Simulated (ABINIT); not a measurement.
System: Mg, space group P6_3/mmc (No. 194).

Starting cell:
```xyz
2
Lattice="3.2093 0.0000 0.0000 -1.6046 2.7793 0.0000 0.0000 0.0000 5.2103" Properties=species:S:1:pos:R:3 pbc="T T T"
Mg    1.6047    0.9264    3.9077
Mg    0.0000    1.8529    1.3026
```

How it was computed, with ABINIT 10.8.3: plane-wave DFT, no spin polarisation; energies at scaled volumes of the given cell, shape and fractions fixed, counted from the fit's minimum, third-order Birch-Murnaghan fit. Level: revPBE.

```tsv
setting	value
k mesh	10×10×5
occupations	Fermi–Dirac
smearing width	0.05 eV
potentials	JTH PAW PBE v2.0
wave cutoff	408.2 eV
program settings	ecut fine grid 816.342 eV
```

Predict the energy against volume. The volume takes the values 21.84, 22.31, 22.77, 23.24, 23.70, 24.17, 24.63 Å³/atom.

A third-order Birch–Murnaghan fit gives V0 = 23.63 Å³/atom, B0 = 32.5 GPa and B′ = 4.4. The energy is 15.93 meV/atom at volume 21.84 Å³/atom and 4.02 meV/atom at 24.63 Å³/atom; the lowest computed point is at volume 23.70 Å³/atom (−0.15 meV/atom), in a single well.

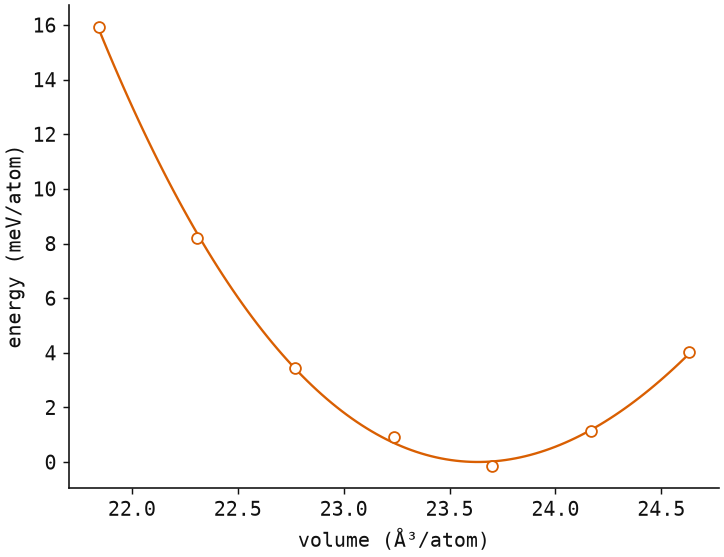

Limits of the calculation: pressures at fixed basis lie under the slope of the energies; the cutoff is too low for a sound stress, which is left out; shape and atomic fractions are frozen while scaling, which makes layered, chain and framework solids too stiff.

Timing: the revPBE equation of state behind this (2 atoms in its input) took 61 s (wall time) on one thread of Arm Neoverse V2. The command was `abinit run.abi > log 2>&1`. The host was shared, so the time is rough.
